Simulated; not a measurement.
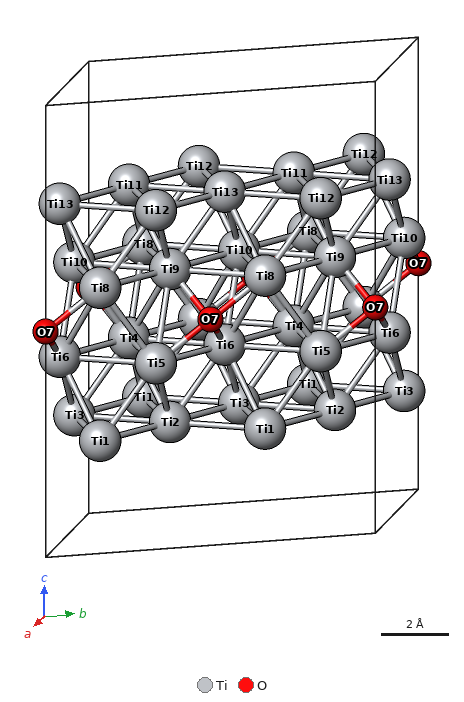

The structure as given in the input (ball-and-stick view of the 1 × 2 repeat of the cell, with the vacuum cut short, seen slightly off an axis; atoms are numbered from 1 in the order of the input). An atom can appear more than once, as a periodic image. Near neighbours in the periodic cell (some may lie outside the picture): Ti has 9 Ti at 2.84 to 2.96 Å; Ti has 1 O at 2.10 Å and 12 Ti at 2.84 to 3.02 Å; O has 6 Ti at 2.10 Å.

Single-point calculation, with input and output: Ti12O (part 1 of 2)

- system: Ti12O (slab, 13 atoms in the cell)
- method: DFT, PBE, plane waves, PAW, no spin polarisation

The structure derives from an entry of the Crystallography Open Database. Figures and captions count atoms from 1; the log counts them from 0 in places.

### The input
```yaml
crystal:
  lattice:
    - [5.1148919682, 0.0, 0.0]
    - [-2.5574459841, 4.4296263821, 0.0]
    - [0.0, 0.0, 22.0263093401]
  atoms:
    - { symbol: Ti, position: [0.0, 0.3311395184, 0.3405018918] }
    - { symbol: Ti, position: [0.6688604816, 0.6688604816, 0.3405018918] }
    - { symbol: Ti, position: [0.3311395184, 0.0, 0.3405018918] }
    - { symbol: Ti, position: [0.3311395184, 0.3311395184, 0.4438828618] }
    - { symbol: Ti, position: [0.0, 0.6688604816, 0.4438828618] }
    - { symbol: Ti, position: [0.6688604816, 0.0, 0.4438828618] }
    - { symbol: O, position: [0.0, 0.0, 0.5] }
    - { symbol: Ti, position: [0.0, 0.3311395184, 0.5561171382] }
    - { symbol: Ti, position: [0.6688604816, 0.6688604816, 0.5561171382] }
    - { symbol: Ti, position: [0.3311395184, 0.0, 0.5561171382] }
    - { symbol: Ti, position: [0.3311395184, 0.3311395184, 0.6594981082] }
    - { symbol: Ti, position: [0.0, 0.6688604816, 0.6594981082] }
    - { symbol: Ti, position: [0.6688604816, 0.0, 0.6594981082] }
basis:
  ecutwfc: "14.7 Ry"
kpoints:
  mp_grid: { grid: [9, 9, 1] }
hamiltonian:
  xc: pbe
scf:
  occupations: { method: tetrahedron_uncorrected }
output:
  forces: true
  eigenvalues: true
  stress: true
efield:
  axis: 3
  dipole_correction: true
  ramp_width: 0.04
```

Hardware: 2 threads of Intel Xeon (Granite Rapids), 192 GiB of memory available, shared host.

Run as:
```bash
dft run input.yaml --threads 2 --pin off --max-ram 5120MiB --backend cpu --events-out ev --progress --plain --runs-dir out
```

### Output
```
Warning: basis.ecutwfc = 200.00368890801178 eV is below the records' recommended 420 eV, and the density's cutoff is lower with it unless basis.ecutrho_ratio is high enough to keep the records' density cutoff: compare with a run at a higher cutoff
Engine: dft, x86_64-unknown-linux-gnu
Pseudopotentials: kind: paw
Pseudopotential: Ti, paw, valence charge 12, recommended cutoff 420 eV (normal), Ti.paw
Pseudopotential: O, paw, valence charge 6, recommended cutoff 420 eV (normal), O.paw
Functional definition: PBE
  parameter kappa = 0.804
  parameter beta = 0.06672455060314922
  exchange = pbe_x(kappa = kappa, mu = beta*pi^2/3)
  correlation = pbe_c(beta = beta)
Crystal: 13 atoms, lattice volume = 499.051 Å³
Basis set: ecut = 200.00368890801178 eV, 3165 PW (Γ), exchange–correlation on 48×48×216 points (8 copies of the dense FFT grid, shifted against one another)
Bands: 90, of which v1, the nominal top of the filled ones, is band 75 counted from 1 (74 counted from 0)
Symmetry: 6 space group operations
k-points: 12 of 81 (time reversal used)
Non-local potential: Ti, projectors of the file, l = 0: 3, l = 1: 2, l = 2: 3, l = 3: 1
Non-local potential: O, projectors of the file, l = 0: 2, l = 1: 2, l = 2: 1
PAW form: soft (Blöchl's): semilocal exchange-correlation on the pseudo side does not see the compensation charge
PAW one-centre angular grid: Ti, 590 points (default); XC on 64 Gauss nodes
PAW one-centre angular grid: O, 110 points (default); XC on 64 Gauss nodes
Initial density: superposition of atomic densities (neutral atoms: chi_scale 0, normalization atom), corrected by the library's trained network
Initial wavefunctions: pseudopotential atomic-orbital guess
Functional: x = pbe(κ = 0.804, μ = 0.2195149727645171), c = pbe(β = 0.06672455060314922)
SCF iter   1: F=—  HF=-30497.843788 eV  |F-HF|=—  |Δ(HF+E_count)|=         —  Δρ=6.31e-2  dr2=1.23e1  ethr=1.77e-3  p=0.000 e·Å  D=1.49e-13 V/Å  ΔV_dip=-0.00 eV  dr2_dipole=3.56e-9  V_vac-E_F(+/−)=3.53/3.53 eV  ⟨swp⟩=10.0  Hψ=4749  notcnv=0  defer=24
efield: sawtooth ramp at fractional position 0.9800 (placed from the atoms, in the widest stretch of the axis that holds none; the zero of the levels goes with the place), width 0.0400; the density the first Hamiltonian is built on has a dipole p = 0.000 e·Å; the dipole correction subtracts the counter field D = 1.49e-13 V/Å, which shifts the + side's vacuum level by -0.00 eV against the − side's; the planar-averaged density in the ramp window peaks in size at 1.4e-4 e/Å³
preconditioner: auto → none  [metal: no gap  n_scr=92 (ndim 8)  ℏωp=12.0 eV  f_vac=0.496  sad-step TF]
SCF iter   2: F=—  HF=-30491.515198 eV  |F-HF|=—  |Δ(HF+E_count)|=    6.33e0  Δρ=2.23e-2  dr2=4.88e0  ethr=1.77e-3  p=0.000 e·Å  D=7.33e-7 V/Å  ΔV_dip=-0.00 eV  dr2_dipole=2.00e-7  V_vac-E_F(+/−)=4.10/4.10 eV  ⟨swp⟩=3.1  Hψ=2321  notcnv=0  defer=111  κ⁻¹=1.0e0(r=1)
SCF iter   3: F=—  HF=-30507.370176 eV  |F-HF|=—  |Δ(HF+E_count)|=    1.59e1  Δρ=1.13e-1  dr2=5.80e2  ethr=1.77e-3  p=0.000 e·Å  D=1.43e-4 V/Å  ΔV_dip=-0.00 eV  dr2_dipole=1.10e-4  V_vac-E_F(+/−)=6.86/6.86 eV  ⟨swp⟩=7.7  Hψ=3757  notcnv=0  defer=86  κ⁻¹=1.6e-2(r=2)
SCF iter   4: F=—  HF=-30491.272138 eV  |F-HF|=—  |Δ(HF+E_count)|=    1.61e1  Δρ=7.96e-3  dr2=1.49e-1  ethr=1.77e-3  p=-0.000 e·Å  D=-1.75e-4 V/Å  ΔV_dip=0.00 eV  dr2_dipole=2.53e-3  V_vac-E_F(+/−)=4.45/4.45 eV  ⟨swp⟩=4.4  Hψ=2068  notcnv=0  defer=89  κ⁻¹=1.2e-4(r=3)
SCF iter   5: F=—  HF=-30491.750336 eV  |F-HF|=—  |Δ(HF+E_count)|=   4.78e-1  Δρ=2.19e-2  dr2=6.29e1  ethr=9.96e-5  p=0.068 e·Å  D=2.47e-2 V/Å  ΔV_dip=-0.54 eV  dr2_dipole=3.94e1  V_vac-E_F(+/−)=4.23/4.78 eV  ⟨swp⟩=5.1  Hψ=2071  notcnv=0  defer=107  κ⁻¹=1.2e-4(r=4)
SCF iter   6: F=—  HF=-30491.296410 eV  |F-HF|=—  |Δ(HF+E_count)|=   4.54e-1  Δρ=4.43e-3  dr2=7.85e-1  ethr=9.96e-5  p=-0.007 e·Å  D=-2.68e-3 V/Å  ΔV_dip=0.06 eV  dr2_dipole=4.69e-1  V_vac-E_F(+/−)=4.52/4.47 eV  ⟨swp⟩=5.2  Hψ=2451  notcnv=0  defer=97  κ⁻¹=5.9e-5(r=5)
SCF iter   7: F=—  HF=-30491.290787 eV  |F-HF|=—  |Δ(HF+E_count)|=   5.62e-3  Δρ=1.94e-3  dr2=5.55e-2  ethr=9.96e-5  p=0.008 e·Å  D=2.90e-3 V/Å  ΔV_dip=-0.06 eV  dr2_dipole=9.23e-5  V_vac-E_F(+/−)=4.61/4.67 eV  ⟨swp⟩=3.1  Hψ=1450  notcnv=0  defer=96  κ⁻¹=2.8e-5(r=6)
SCF iter   8: F=—  HF=-30491.300022 eV  |F-HF|=—  |Δ(HF+E_count)|=   9.23e-3  Δρ=3.42e-3  dr2=2.39e-1  ethr=3.70e-5  p=-0.007 e·Å  D=-2.43e-3 V/Å  ΔV_dip=0.05 eV  dr2_dipole=1.11e-2  V_vac-E_F(+/−)=4.64/4.59 eV  ⟨swp⟩=4.3  Hψ=1717  notcnv=0  defer=93  κ⁻¹=1.6e-5(r=7)
SCF iter   9: F=—  HF=-30491.287017 eV  |F-HF|=—  |Δ(HF+E_count)|=   1.30e-2  Δρ=4.53e-4  dr2=3.40e-3  ethr=3.70e-5  p=-0.002 e·Å  D=-8.35e-4 V/Å  ΔV_dip=0.02 eV  dr2_dipole=1.02e-3  V_vac-E_F(+/−)=4.61/4.59 eV  ⟨swp⟩=4.0  Hψ=1481  notcnv=0  defer=95  κ⁻¹=1.1e-6(r=8)
SCF iter  10: F=—  HF=-30491.286759 eV  |F-HF|=—  |Δ(HF+E_count)|=   2.58e-4  Δρ=2.49e-4  dr2=5.38e-4  ethr=2.26e-6  p=0.002 e·Å  D=7.23e-4 V/Å  ΔV_dip=-0.02 eV  dr2_dipole=1.75e-5  V_vac-E_F(+/−)=4.61/4.63 eV  ⟨swp⟩=3.5  Hψ=1517  notcnv=0  defer=93  κ⁻¹=7.4e-7(r=8)
SCF iter  11: F=—  HF=-30491.286732 eV  |F-HF|=—  |Δ(HF+E_count)|=   2.73e-5  Δρ=1.23e-4  dr2=3.08e-4  ethr=3.58e-7  p=-0.001 e·Å  D=-2.96e-4 V/Å  ΔV_dip=0.01 eV  dr2_dipole=1.28e-4  V_vac-E_F(+/−)=4.63/4.62 eV  ⟨swp⟩=3.5  Hψ=1483  notcnv=0  defer=93  κ⁻¹=4.1e-7(r=8)
SCF iter  12: F=—  HF=-30491.286719 eV  |F-HF|=—  |Δ(HF+E_count)|=   1.24e-5  Δρ=5.38e-5  dr2=2.02e-5  ethr=2.06e-7  p=0.000 e·Å  D=1.09e-4 V/Å  ΔV_dip=-0.00 eV  dr2_dipole=1.31e-6  V_vac-E_F(+/−)=4.62/4.62 eV  ⟨swp⟩=2.3  Hψ=1409  notcnv=0  defer=92  κ⁻¹=1.9e-7(r=8)
SCF iter  13: F=—  HF=-30491.286750 eV  |F-HF|=—  |Δ(HF+E_count)|=   3.07e-5  Δρ=1.17e-4  dr2=5.54e-4  ethr=1.35e-8  p=0.000 e·Å  D=1.01e-5 V/Å  ΔV_dip=-0.00 eV  dr2_dipole=2.69e-6  V_vac-E_F(+/−)=4.62/4.62 eV  ⟨swp⟩=3.9  Hψ=1913  notcnv=0  defer=92  κ⁻¹=3.0e-7(r=8)
SCF iter  14: F=—  HF=-30491.286737 eV  |F-HF|=—  |Δ(HF+E_count)|=   1.32e-5  Δρ=2.98e-5  dr2=1.86e-5  ethr=1.35e-8  p=0.000 e·Å  D=1.51e-5 V/Å  ΔV_dip=-0.00 eV  dr2_dipole=9.36e-9  V_vac-E_F(+/−)=4.62/4.62 eV  ⟨swp⟩=4.1  Hψ=1546  notcnv=0  defer=94  κ⁻¹=1.6e-6(r=8)
SCF iter  15: F=—  HF=-30491.286737 eV  |F-HF|=—  |Δ(HF+E_count)|=   4.47e-7  Δρ=1.36e-5  dr2=2.25e-5  ethr=1.24e-8  p=0.000 e·Å  D=1.01e-5 V/Å  ΔV_dip=-0.00 eV  dr2_dipole=1.41e-5  V_vac-E_F(+/−)=4.62/4.62 eV  ⟨swp⟩=2.7  Hψ=1120  notcnv=0  defer=93  κ⁻¹=3.3e-6(r=8)
SCF iter  16: F=—  HF=-30491.286738 eV  |F-HF|=—  |Δ(HF+E_count)|=   8.92e-7  Δρ=3.44e-5  dr2=1.53e-4  ethr=1.24e-8  p=-0.000 e·Å  D=-2.58e-5 V/Å  ΔV_dip=0.00 eV  dr2_dipole=9.76e-5  V_vac-E_F(+/−)=4.62/4.62 eV  ⟨swp⟩=3.9  Hψ=1127  notcnv=0  defer=93  κ⁻¹=2.3e-6(r=8)
SCF iter  17: F=—  HF=-30491.286737 eV  |F-HF|=—  |Δ(HF+E_count)|=   1.01e-6  Δρ=3.50e-6  dr2=1.76e-7  ethr=1.24e-8  p=0.000 e·Å  D=2.40e-6 V/Å  ΔV_dip=-0.00 eV  dr2_dipole=2.02e-8  V_vac-E_F(+/−)=4.62/4.62 eV  ⟨swp⟩=3.5  Hψ=1087  notcnv=0  defer=93  κ⁻¹=3.0e-5(r=8)
SCF iter  18: F=—  HF=-30491.286737 eV  |F-HF|=—  |Δ(HF+E_count)|=   1.23e-8  Δρ=3.42e-6  dr2=2.69e-7  ethr=6.67e-11  p=-0.000 e·Å  D=-5.32e-6 V/Å  ΔV_dip=0.00 eV  dr2_dipole=5.25e-9  V_vac-E_F(+/−)=4.62/4.62 eV  ⟨swp⟩=13.1  Hψ=4342  notcnv=0  κ⁻¹=7.0e-5(r=8)
SCF iter  19: F=—  HF=-30491.286737 eV  |F-HF|=—  |Δ(HF+E_count)|=   8.99e-9  Δρ=2.73e-6  dr2=1.22e-7  ethr=1.18e-10  p=-0.000 e·Å  D=-2.53e-6 V/Å  ΔV_dip=0.00 eV  dr2_dipole=1.55e-10  V_vac-E_F(+/−)=4.62/4.62 eV  ⟨swp⟩=4.2  Hψ=1501  notcnv=0  defer=92  κ⁻¹=1.8e-5(r=8)
SCF iter  20: F=-30491.286737 eV  HF=-30491.286737 eV  |F-HF|=2.55e-9  |Δ(HF+E_count)|=   4.89e-9  Δρ=5.89e-7  dr2=3.02e-9  ethr=6.67e-11  p=0.000 e·Å  D=1.17e-6 V/Å  ΔV_dip=-0.00 eV  dr2_dipole=4.81e-10  V_vac-E_F(+/−)=4.62/4.62 eV  ⟨swp⟩=4.2  Hψ=2402  notcnv=0
WARN: efield: at this solve's end the planar-averaged density reaches 1.00e-4 e/Å³ inside the ramp window [0.9346, 0.0654] (bound 1e-5 e/Å³); by the running means of the window's planes the mean density over a ramp is at most 7.41e-5 e/Å³, which is held to the bound (the quickstart, § The vacuum guard, A window that rings); the window's nearer edge stands 6.06 Å from this solve's nearest atom along the axis. Its work functions, free energy, forces, stress, dipole, levels and responses can be off, and this figure does not tell by how much. A short vacuum, a low `basis.ecutwfc` or `basis.ecutrho_ratio` and negative occupations (`scf.occupations.method`) can put density there. See the manual's quickstart, § The vacuum guard
SCF 1 converged in 20 iterations: F = -30491.286737 eV  dr2 = 3.02e-9
  greatest PAW one-centre occupation: 1.092 electrons in one spin orbital (limit 2), on the Ti atom at site 12 (counted from 0), in its partial waves of l = 1
```

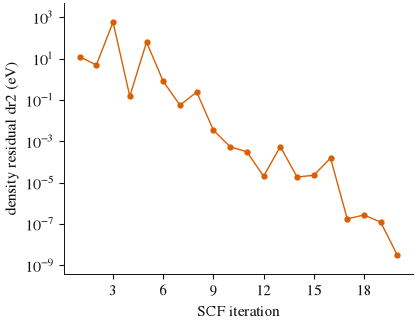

Convergence of the self-consistent field: density residual dr2 against the SCF iteration. The residual falls unevenly and jumps up by a factor of two or more 5 times on the way down.

The run behind this (13 atoms in its input) took 9.8 s on 2 threads of Intel Xeon 6975P-C (Granite Rapids). The machine was shared, and the program was a development build.
